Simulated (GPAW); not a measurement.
# How InP absorbs and reflects light

Aim: the dielectric function of InP, and the optical constants that follow from it. The cell comes from an older database entry, whose edges can differ from later determinations, mostly by under a per cent.

Main program and level: GPAW 26.7.0; DFT, PBE, plane-wave PAW (GPAW data sets), scalar-relativistic, RPA, optical limit.

The database entry behind the starting cell differs from later determinations by our own check (0.1 to 0.3 % short, probably kX units), so it need not match the best structure at ambient conditions.

### 1. Set-up

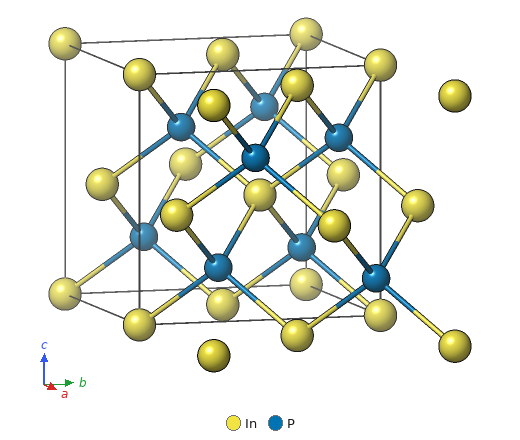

The cell as given, slightly off an axis (indium yellow, phosphorus blue). 2×1×1 cells are drawn. This picture shows the conventional cell, with its axes. Bonds to atoms that aren't drawn are left out. Some periodic images of atoms are drawn too.

### 2. Ground state

The self-consistent density comes first; it also tells whether there is a gap, which decides the occupations and the need for a Drude term.

This step: DFT, PBE, plane-wave PAW (GPAW data sets), scalar-relativistic, ground state (GPAW 26.7.0).

gs.py reads:

```python
from ase import Atoms
from ase.dft.bandgap import bandgap
from gpaw import GPAW, PW, FermiDirac

atoms = Atoms(['In', 'P'],
              cell=[[0.000000000000, 2.930500000000, 2.930500000000],
                    [2.930500000000, 0.000000000000, 2.930500000000],
                    [2.930500000000, 2.930500000000, 0.000000000000]],
              scaled_positions=[[0.000000000000, 0.000000000000, 0.000000000000],
                                [0.750000000000, 0.750000000000, 0.750000000000]],
              pbc=[True, True, True])
atoms.calc = GPAW(mode=PW(500), xc='PBE', kpts={'size': (7, 7, 7), 'gamma': True},
                  occupations=FermiDirac(0.05), maxiter=150, txt='gs.txt')
print('energy (eV)', atoms.get_potential_energy())
print('Fermi level (eV)', atoms.calc.get_fermi_level())
print('valence electrons', atoms.calc.get_number_of_electrons())
print('gap (eV)', bandgap(atoms.calc, output=None)[0])
print('direct gap (eV)', bandgap(atoms.calc, direct=True, output=None)[0])
atoms.calc.write('gs.gpw')
```

On the command line:

```console
$ OMP_NUM_THREADS=1 python gs.py
```

Numbers of over 12 decimals in the logs are rounded to 6 here.

What it wrote:

```text
__  _  _
 | _ |_)|_||  |
 |__||  | ||/\| - 26.7.0

Versions:
  Python: 3.12.14
  ASE:    3.29.0
  Numpy:  2.5.5
  Scipy:  1.18.1
  Libxc:  7.0.0

Input parameters:
  mode=PW(ecut=500.0),
  kpts=MonkhorstPack(size=(7, 7, 7), gamma=True),
  maxiter=150,
  occupations=Occupations(name='fermi-dirac', width=0.05, fixmagmom=False),
  xc=XC(name='PBE')

Diagonalizing LCAO Hamiltonian
Converting LCAO to pw mode

                     P

       In

Atoms  # Å, Bohr magnetons
|   | symbol |        x |        y |        z |    initial magnetic moments |
| 0 |     In | 0.000000 | 0.000000 | 0.000000 | ( 0.0000,  0.0000,  0.0000) |
| 1 |      P | 4.395750 | 4.395750 | 4.395750 | ( 0.0000,  0.0000,  0.0000) |

Unit cell  # Å
| periodic |        x |        y |        z |  lengths |    angles |
|      yes | 0.000000 | 2.930500 | 2.930500 | 4.144353 | 60.000000 |
|      yes | 2.930500 | 0.000000 | 2.930500 | 4.144353 | 60.000000 |
|      yes | 2.930500 | 2.930500 | 0.000000 | 4.144353 | 60.000000 |

Number of symmetries: 24
Symmetry operations  # r_c * U_cc + t_c -> r_c
|    | kind |            matrix            |
|  0 |  E   |  1, 0, 0,  0, 1, 0,  0, 0, 1 |
|  1 |  σ   |  1, 0, 0,  0, 0, 1,  0, 1, 0 |
|  2 |  σ   |  1, 0,-1,  0, 1,-1,  0, 0,-1 |
|  3 |  C3  |  1, 0,-1,  0, 0,-1,  0, 1,-1 |
|  4 |  C3  |  1,-1, 0,  0,-1, 1,  0,-1, 0 |
|  5 |  σ   |  1,-1, 0,  0,-1, 0,  0,-1, 1 |
|  6 |  σ   |  0, 1, 0,  1, 0, 0,  0, 0, 1 |
|  7 |  C3  |  0, 1, 0,  0, 0, 1,  1, 0, 0 |
|  8 |  C2  |  0, 1,-1,  1, 0,-1,  0, 0,-1 |
|  9 |  S4  |  0, 1,-1,  0, 0,-1,  1, 0,-1 |
| 10 |  C3  |  0, 0, 1,  1, 0, 0,  0, 1, 0 |
| 11 |  σ   |  0, 0, 1,  0, 1, 0,  1, 0, 0 |
| 12 |  S4  |  0, 0,-1,  1, 0,-1,  0, 1,-1 |
| 13 |  C3  |  0, 0,-1,  0, 1,-1,  1, 0,-1 |
| 14 |  S4  |  0,-1, 1,  1,-1, 0,  0,-1, 0 |
| 15 |  C2  |  0,-1, 1,  0,-1, 0,  1,-1, 0 |
| 16 |  C3  |  0,-1, 0,  1,-1, 0,  0,-1, 1 |
| 17 |  S4  |  0,-1, 0,  0,-1, 1,  1,-1, 0 |
| 18 |  S4  | -1, 1, 0, -1, 0, 1, -1, 0, 0 |
| 19 |  C3  | -1, 1, 0, -1, 0, 0, -1, 0, 1 |
| 20 |  C3  | -1, 0, 1, -1, 1, 0, -1, 0, 0 |
| 21 |  S4  | -1, 0, 1, -1, 0, 0, -1, 1, 0 |
| 22 |  σ   | -1, 0, 0, -1, 1, 0, -1, 0, 1 |
| 23 |  C2  | -1, 0, 0, -1, 0, 1, -1, 1, 0 |

BZ-sampling:
  Number of BZ points: 343
  Number of IBZ points: 20

  Monkhorst-Pack size: [7, 7, 7]
  Monkhorst-Pack shift: [0, 0, 0]

K-points  # in reciprocal-cell coordinates
|     |                                coordinates |     weight |
|   0 | (  0.00000000,   0.00000000,   0.00000000) | 0.00291545 |
|   1 | (  0.14285714,   0.14285714,   0.00000000) | 0.01749271 |
|   2 | (  0.14285714,   0.14285714,   0.14285714) | 0.02332362 |
|   3 | (  0.28571429,   0.14285714,   0.14285714) | 0.03498542 |
|   4 | (  0.28571429,   0.28571429,   0.00000000) | 0.01749271 |
|   5 | (  0.28571429,   0.28571429,   0.14285714) | 0.06997085 |
|   6 | (  0.28571429,   0.28571429,   0.28571429) | 0.02332362 |
|   7 | (  0.42857143,  -0.28571429,  -0.28571429) | 0.03498542 |
|   8 | (  0.42857143,   0.28571429,  -0.42857143) | 0.13994169 |
|   9 | (  0.42857143,   0.28571429,  -0.28571429) | 0.06997085 |
| ... |                                            |            |
|  19 | (  0.42857143,   0.42857143,   0.42857143) | 0.02332362 |

Plane wave coefficients: 1299
Cutoff: 500.0 eV

Spin-components: 1 (collinear spins)
Bands:           13
Projectors:      11
Spin-degeneracy: 2
Datatype:        complex128

Parallelization:
  kpt:    1
  domain: 1
  band:   1

Density:
  Valence electrons: 18.0
  Components: 1
  Grid points: [24 24 24]
  Charge: 0.0  # |e|

Potential:
  Grid points: [24 24 24]

species:
  In:
    name:    Indium
    id:
    Z:       49.0
    valence: 13
    core:    36
    charge:  0.0  # [|e|]
    compensation charges:
      type: gauss
      rc: 0.36  # [Å]
      lmax: 2
    cutoffs:
      filter: 2.09  # [Å]
      core: 2.48  # [Å]
    projectors
    | kind |    occ | energy [eV] | rcut [Å] |
    |   5s |  2.000 |      -8.203 |    1.185 |
    |   5p |  1.000 |      -2.521 |    1.244 |
    |   4d | 10.000 |     -18.629 |    1.148 |
    |    s |        |      19.008 |    1.185 |
    |    p |        |      24.691 |    1.244 |
    |    d |        |       8.583 |    1.148 |

    Using partial waves for In as LCAO basis

  P:
    name:    Phosphorus
    id:
    Z:       15.0
    valence: 5
    core:    10
    charge:  0.0  # [|e|]
    compensation charges:
      type: gauss
      rc: 0.30  # [Å]
      lmax: 2
    cutoffs:
      filter: 1.69  # [Å]
      core: 1.81  # [Å]
    projectors
    | kind |    occ | energy [eV] | rcut [Å] |
    |   3s |  2.000 |     -13.968 |    0.953 |
    |   3p |  3.000 |      -5.506 |    0.953 |
    |    s |        |      13.244 |    0.953 |
    |    p |        |      21.705 |    0.953 |
    |    d |        |       0.000 |    0.953 |

    Using partial waves for P as LCAO basis

Reference energy: -169278.333319  # eV

eigensolver:
  PPCG
  Converge bands: occupied
  niter=2

density mixing:
  MSR1-Mixer
  Pratt-step length: 0.05
  Maximum mixing coefficient: 0.75
  Old densities: 10
  SVD Regularization: 0.005
  Good broyden scale: 1.0
  Trust region scale: 1.0
  Backstep threshold: 4.0
  History deletion threshold: 6.0
  Fourier metric: weight=20.0, sigma=0.015

occupation numbers:
  Fermi-Dirac:
    width: 0.0500  # eV

poisson solver:
  ecut: 4000.0  # eV

xc functional:
  name: PBE with 2 nearest neighbor stencil

convergence criteria:
- Maximum [total energy] change in last 3 cyles: 0.0005 eV / valence electron
- Maximum integral of absolute [dens]ity change: 0.0001 electrons / valence electron
- Maximum integral of absolute [eigenst]ate change: 4e-08 eV^2 / valence electron
maximum number of iterations: 150

SCF iterations
|iter     |      energy | eigst |  dens |
|iter:   1||   -8.949083 | -0.31 |       |
|iter:   2||   -8.874524 | -2.09 | -1.11 |
|iter:   3||   -8.594349 | -1.55 | -1.16 |
|iter:   4||   -8.593057 | -2.99 | -1.71 |
|iter:   5||   -8.593191c| -3.74 | -2.22 |
|iter:   6||   -8.593262c| -4.98 | -2.92 |
|iter:   7||   -8.593269c| -6.07 | -3.48 |
|iter:   8||   -8.593269c| -7.11 | -4.21c|
|iter:   9||   -8.593269c| -7.63c| -5.17c|

Converged in 9 steps
SCF loop duration: 4.714 s (0.524 s/step)
Energy contributions relative to reference atoms: (reference = -169278.333319)

Energy contributions:
  Kinetic:          22.614505
  Coulomb:         -20.700697
  Zero:              0.151437
  External:          0.000000
  Xc:              -10.658511
  Entropy:          -0.000007
  Spinorbit:         0.000000
  ----------------------------
  Free energy:      -8.593273
  Extrapolated:     -8.593269

dipole moment: (-16.909770, -16.909770, -16.909770)  # |e|*Ang

Fermi level: 5.303
Eigenvalues  # (at kpt = [0.000, 0.000, 0.000])
| band index |      eig [eV] | occ [0-2] |
|          0 |        -9.181 |     2.000 |
|          1 |        -9.181 |     2.000 |
|          2 |        -9.181 |     2.000 |
|          3 |        -9.027 |     2.000 |
|          4 |        -9.027 |     2.000 |
|          5 |        -6.603 |     2.000 |
|          6 |         4.920 |     1.999 |
|          7 |         4.920 |     1.999 |
|          8 |         4.920 |     1.999 |
|          9 |         5.629 |     0.003 |
|         10 |         8.983 |     0.000 |
|         11 |         8.983 |     0.000 |
|         12 |         8.983 |     0.000 |

Gap: 0.709 eV
Transition (v -> c):
  (s=0, k=0, n=8, [0.00, 0.00, 0.00]) -> (s=0, k=0, n=9, [0.00, 0.00, 0.00])
No difference between direct/indirect transitions

--- standard output ---
energy (eV) -8.593269
Fermi level (eV) 5.303235
valence electrons 18.0
gap (eV) 0.709453
direct gap (eV) 0.709453
```

Elapsed: 6.6 s, on 1 thread of Intel Xeon Platinum 8488C (Sapphire Rapids), shared host; peak memory 0.15 GiB.

This step gave:

| Item | Value |
| --- | --- |
| energy | -8.593 eV |
| Fermi energy | 5.303 eV |
| gap on the k-mesh | 0.7095 eV |
| direct gap on the mesh | 0.7095 eV |
| electrons | 18 |

There is a gap, 0.71 eV on this mesh (points off the mesh can give less), so no carriers' term is needed.

### 3. Bands for the response

At the fixed density, many empty bands are solved on the mesh of the response, since the spectrum sums over them.

This step: DFT, PBE, plane-wave PAW (GPAW data sets), scalar-relativistic, bands at fixed density (GPAW 26.7.0).

nscf.py reads:

```python
from ase.dft.bandgap import bandgap
from gpaw import GPAW, FermiDirac

calc = GPAW('gs.gpw').fixed_density(kpts={'size': (10, 10, 10), 'gamma': True}, nbands=40, convergence={'bands': 34},
                                    occupations=FermiDirac(0.001), txt='nscf.txt')
print('gap (eV)', bandgap(calc, output=None)[0])
print('direct gap (eV)', bandgap(calc, direct=True, output=None)[0])
print('top band over the Fermi level (eV)', min(calc.get_eigenvalues(kpt=k)[33] for k in range(len(calc.get_ibz_k_points()))) - calc.get_fermi_level())
calc.write('full.gpw', mode='all')
```

On the command line:

```console
$ OMP_NUM_THREADS=1 python nscf.py
```

What it wrote:

```text
Diagonalizing LCAO Hamiltonian
Converting LCAO to pw mode
convergence criteria:
- Maximum integral of absolute [eigenst]ate change: 4e-08 eV^2 / valence electron
maximum number of iterations: 150

SCF iterations
|iter     |      energy | eigst |  dens |
|iter:   1||             | +3.52 |       |
|iter:   2||             | +1.94 |       |
|iter:   3||             | +0.90 |       |
|iter:   4||             | -0.02 |       |
|iter:   5||             | -0.80 |       |
|iter:   6||             | -1.49 |       |
|iter:   7||             | -2.16 |       |
|iter:   8||             | -2.80 |       |
|iter:   9||             | -3.48 |       |
|iter:  10||             | -4.14 |       |
|iter:  11||             | -4.81 |       |
|iter:  12||             | -5.47 |       |
|iter:  13||             | -6.08 |       |
|iter:  14||             | -6.70 |       |
|iter:  15||             | -7.24 |       |
|iter:  16||             | -7.76c|       |
SCF steps: 16
  __  _  _
 | _ |_)|_||  |
 |__||  | ||/\| - 26.7.0

Versions:
  Python: 3.12.14
  ASE:    3.29.0
  Numpy:  2.5.5
  Scipy:  1.18.1
  Libxc:  7.0.0

Input parameters:
  mode=PW(ecut=500.0),
  convergence={'bands': 34},
  gpts=array([24, 24, 24]),
  kpts=MonkhorstPack(size=(10, 10, 10), gamma=True),
  maxiter=150,
  nbands=40,
  occupations=Occupations(name='fermi-dirac', width=0.001, fixmagmom=False),
  parallel={},
  xc=XC(name='PBE')

--- standard output ---
gap (eV) 0.709453
direct gap (eV) 0.709453
top band over the Fermi level (eV) 28.482844
```

Elapsed: 49 s, on 1 thread; peak memory 0.2 GiB.

### 4. Dielectric function, RPA

Transitions between filled and empty bands, summed over the zone, give the optical response, so mesh, band count and broadening shape it.

The induced potential is part of this response.

This step: DFT, PBE, plane-wave PAW (GPAW data sets), scalar-relativistic, RPA, optical limit (GPAW 26.7.0).

df.py reads:

```python
from gpaw.response.df import DielectricFunction

df = DielectricFunction('full.gpw', frequencies={'type': 'nonlinear', 'domega0': 0.03, 'omega2': 8},
                        ecut=50,
                        eta=0.15,
                        nbands=34,
                        txt='df.txt')
for direction in ['x']:
    df.get_dielectric_function(xc='RPA', direction=direction, filename=f'df_{direction}.csv')
```

On the command line:

```console
$ OMP_NUM_THREADS=1 python df.py
```

What it wrote:

```text
Using integrator: PointIntegrator
NonLinearFrequencyDescriptor(from 0.000 to 48.709 eV, 462 points)
Nonperiodic BCs:  [False False False]
Using integrator: PointIntegrator
NonLinearFrequencyDescriptor(from 0.000 to 48.709 eV, 462 points)
Nonperiodic BCs:  [False False False]

Calculating chi0 body with:
    Ground state adapter containing:
    Number of spins: 1
    Number of kpoints: 1000
    Number of irreducible kpoints: 47
    Number of completely occupied states: 9
    Number of partially occupied states: 9

    Linear response parametrization:
    q_c: [0.0, 0.0, 0.0]
    Number of frequency points: 462
    Planewave cutoff: 50.0
    Number of bands: 34
    Number of planewaves: 51
    Broadening (eta): 0.15

Integrating chi0 body.

Symmetries of q_c:
    Direct symmetries (Uq -> q): 24
    Indirect symmetries (TUq -> q): 24
In total 48 allowed symmetries.

47 groups of equivalent kpoints. 95.3% reduction.

Integral kind: spectral function

Calculating chi0 optical extensions with:
    Ground state adapter containing:
    Number of spins: 1
    Number of kpoints: 1000
    Number of irreducible kpoints: 47
    Number of completely occupied states: 9
    Number of partially occupied states: 9

    Linear response parametrization:
    Number of frequency points: 462
    Planewave cutoff: 50.0
    Number of bands: 34
    Number of planewaves: 51
    Broadening (eta): 0.15
Integrating chi0 head and wings.

Symmetries of q_c:
    Direct symmetries (Uq -> q): 24
    Indirect symmetries (TUq -> q): 24
In total 48 allowed symmetries.

47 groups of equivalent kpoints. 95.3% reduction.

Integral kind: spectral function wings
```

It took 7.6 s on 1 thread; peak memory 0.28 GiB.

Numbers from this step:

```
electronic dielectric constant ε∞, mean over x, y and z (by symmetry where fewer were run) : 11.86
```

Some rows of df_x.csv (energy; Re and Im without local fields; Re and Im with them):

```text
0.000000, 12.929572, -0.000000, 11.862899, -0.000000
0.429336, 13.757793, 1.081194, 12.677908, 1.071629
0.878195, 10.162150, 2.357720, 9.002409, 2.351330
1.347938, 13.237009, 1.636668, 11.954952, 1.562089
1.840057, 12.723522, 2.907489, 11.261151, 2.757064
2.356191, 12.845029, 9.255656, 11.402159, 8.677524
2.898142, 11.972369, 8.500137, 10.217592, 7.660269
3.467895, 9.016960, 9.016730, 7.063434, 8.077318
4.067647, 12.110447, 20.538069, 10.566938, 15.369078
4.699832, 2.185498, 11.239035, 1.617469, 8.794864
5.367152, -4.425985, 8.878583, -3.952852, 8.013724
6.072622, -4.194537, 6.502197, -2.940562, 5.726093
6.819608, -4.055262, 4.631462, -2.857698, 4.579141
7.611886, -3.030706, 3.236648, -2.198087, 3.065206
8.453705, -2.513635, 1.976942, -1.973339, 2.124556
9.349861, -1.934765, 1.529804, -1.439558, 1.673681
10.305790, -1.505154, 1.071162, -1.109808, 1.304340
11.327680, -0.938895, 0.704953, -0.717863, 0.818734
12.422601, -0.551797, 0.538140, -0.339372, 0.579406
13.598673, -0.287477, 0.301055, -0.147465, 0.480977
```

The Im ε, E ∥ x has structure finer than the step of the table below, so its rows give means over 1 eV, whole bins alone (the curve runs from 0 to 14.0 eV). Peaks (eV: height): 0.7: 4.70, 4.2: 20.2, 5.1: 14.1.

Sum at mesh points, not converged in k; values under the direct gap are tails of Lorentzian lines. Table of Im ε, E ∥ x by photon energy; means over each step:

| photon energy (eV) | Im ε, E ∥ x |
| --- | --- |
| 1 | 2.28 |
| 2 | 5.39 |
| 3 | 8.32 |
| 4 | 12.8 |
| 5 | 10.4 |
| 6 | 6.50 |
| 7 | 4.15 |
| 8 | 2.60 |
| 9 | 1.82 |
| 10 | 1.32 |
| 11 | 0.888 |
| 12 | 0.612 |
| 13 | 0.526 |

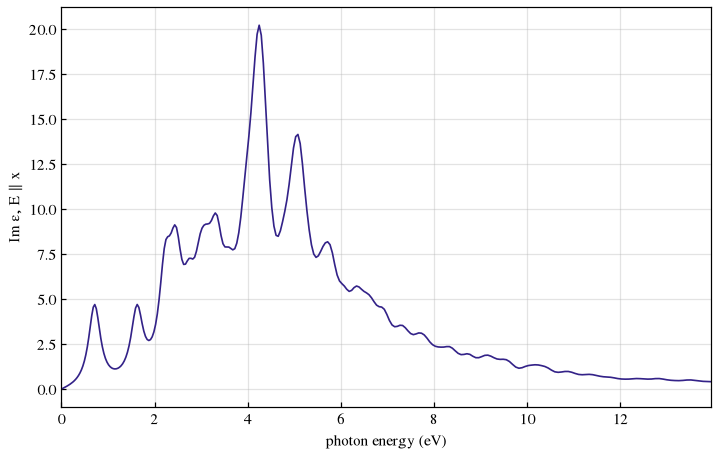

Im ε, E ∥ x against photon energy.

The reflectivity at normal incidence, E ∥ x has structure finer than the step of the table below, so its rows give means over 1 eV, whole bins alone (the curve runs from 0 to 14.0 eV). Peaks (eV: height): 4.4: 53.9, 5.2: 54.2, 5.9: 51.1, 7.0: 51.2, 7.9: 50.1, 9.8: 49.6, 10.6: 47.9.

Sum at mesh points, not converged in k. Reflectivity at normal incidence, E ∥ x against photon energy; means over each step:

| photon energy (eV) | reflectivity at normal incidence, E ∥ x (%) |
| --- | --- |
| 1 | 29.5 |
| 2 | 33.6 |
| 3 | 34.1 |
| 4 | 42.4 |
| 5 | 45.8 |
| 6 | 46.9 |
| 7 | 48.4 |
| 8 | 47.4 |
| 9 | 44.2 |
| 10 | 44.1 |
| 11 | 44.1 |
| 12 | 40.0 |
| 13 | 30.7 |

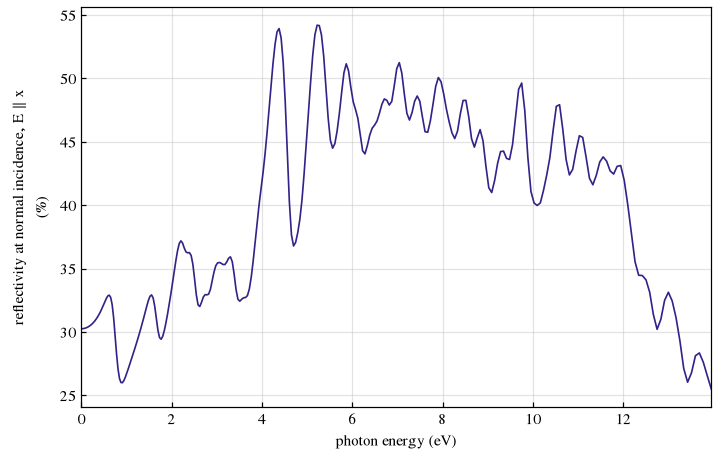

Reflectivity at normal incidence, E ∥ x against photon energy.

Sum at mesh points, not converged in k; values under the direct gap are tails of Lorentzian lines. Loss function −Im 1/ε at q → 0, E ∥ x against energy loss; read off at these points:

| energy loss (eV) | loss function −Im 1/ε at q → 0, E ∥ x |
| --- | --- |
| 0 | 0 |
| 1 | 0.0147 |
| 2 | 0.0178 |
| 3 | 0.0503 |
| 4 | 0.0441 |
| 5 | 0.0726 |
| 6 | 0.132 |
| 7 | 0.154 |
| 8 | 0.225 |
| 9 | 0.353 |
| 10 | 0.478 |
| 11 | 0.558 |
| 12 | 0.986 |
| 13 | 1.53 |

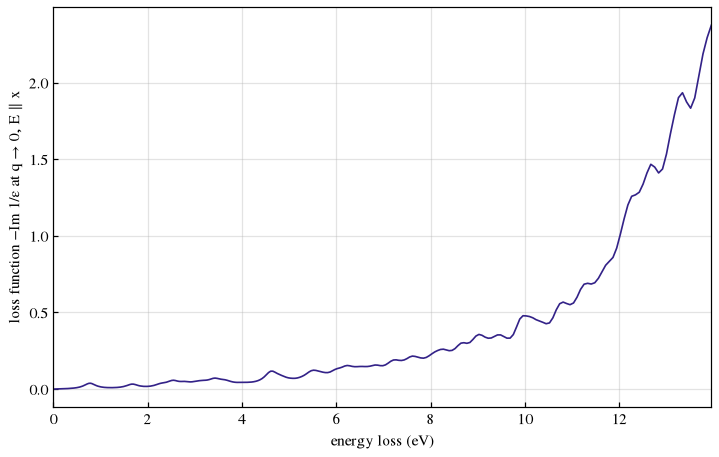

Loss function −Im 1/ε at q → 0, E ∥ x against energy loss.

The Im ε, E ∥ x has structure finer than the step of the table below, so its rows give means over 1 eV, whole bins alone (the curve runs from 0 to 14.0 eV). Peaks (eV: height): without local fields 0.7: 4.69, 4.2: 24.7, 5.0: 17.1; with local fields 0.7: 4.70, 4.2: 20.2, 5.1: 14.1.

Sum at mesh points, not converged in k; values under the direct gap are tails of Lorentzian lines. Im ε, E ∥ x against photon energy; means over each step:

| photon energy (eV) | without local fields | with local fields |
| --- | --- | --- |
| 1 | 2.31 | 2.28 |
| 2 | 5.74 | 5.39 |
| 3 | 9.15 | 8.32 |
| 4 | 15.7 | 12.8 |
| 5 | 12.4 | 10.4 |
| 6 | 7.57 | 6.50 |
| 7 | 4.21 | 4.15 |
| 8 | 2.57 | 2.60 |
| 9 | 1.75 | 1.82 |
| 10 | 1.16 | 1.32 |
| 11 | 0.745 | 0.888 |
| 12 | 0.550 | 0.612 |
| 13 | 0.423 | 0.526 |

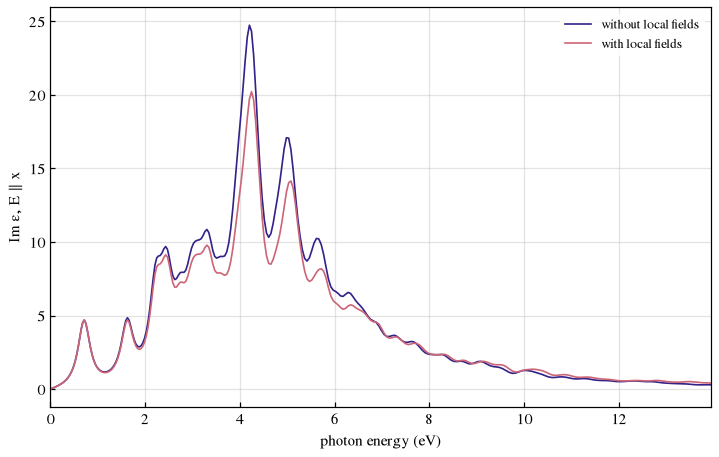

Im ε, E ∥ x against photon energy.

From ε follow the optical constants at some laser and lamp lines:

| wavelength (nm) | n | k | R (%) | 1/α |
| --- | --- | --- | --- | --- |
| 1550 | 3.09 | 0.586 | 27.6 | 211 nm |
| 1064 | 3.28 | 0.172 | 28.5 | 493 nm |
| 800 | 3.60 | 0.543 | 32.9 | 117 nm |
| 405 | 3.35 | 1.360 | 35.5 | 24 nm |
| 365 | 3.01 | 1.491 | 34.2 | 19 nm |
| 248 | 2.73 | 2.498 | 45.8 | 7.9 nm |
| 193 | 1.33 | 2.099 | 45.9 | 7.3 nm |

Below the direct gap, k and the depth come from the tails of the Lorentzian lines, not from transitions.

Rows near the edge hang on the gap, which this functional as a rule makes too small, and phonon-assisted absorption is left out.

### 5. Summary of results

| Property | Result |
| --- | --- |
| electronic dielectric constant ε∞, mean over x, y and z (by symmetry where fewer were run) (RPA) | 11.9 |

**Reading.** At this level (PBE, RPA) InP has ε∞ = 11.9 and n = 3.09 at 1550 nm. On the mesh the gap is 0.71 eV and the least direct gap 0.71 eV. Local fields change the static value along x from 12.93 to 11.86 (-8 %). Excitons and phonon-assisted transitions are missing; PBE gaps are as a rule too small, which pulls the onset down and ε∞ up. Spin-orbit coupling is left out although heavy atoms are present. The sum runs over mesh points 0.19 Å⁻¹ apart with no interpolation, so peaks are partly noise of the mesh; over so small a direct gap single mesh points weigh heavily, so ε∞, n and their changes from run to run can be far off.

[Machine, clock and banner lines and Python warnings are left out of the logs.]

[Logs are printed without paths, hosts, clocks, repeated set-up lines and the standing remarks that a program may print on its own settings, such as how far it seeks lower states.]

[Hosts, paths, dates, database ids (printed as entryN), source tags and the programs' standing remarks are cut or masked in the printed files.]
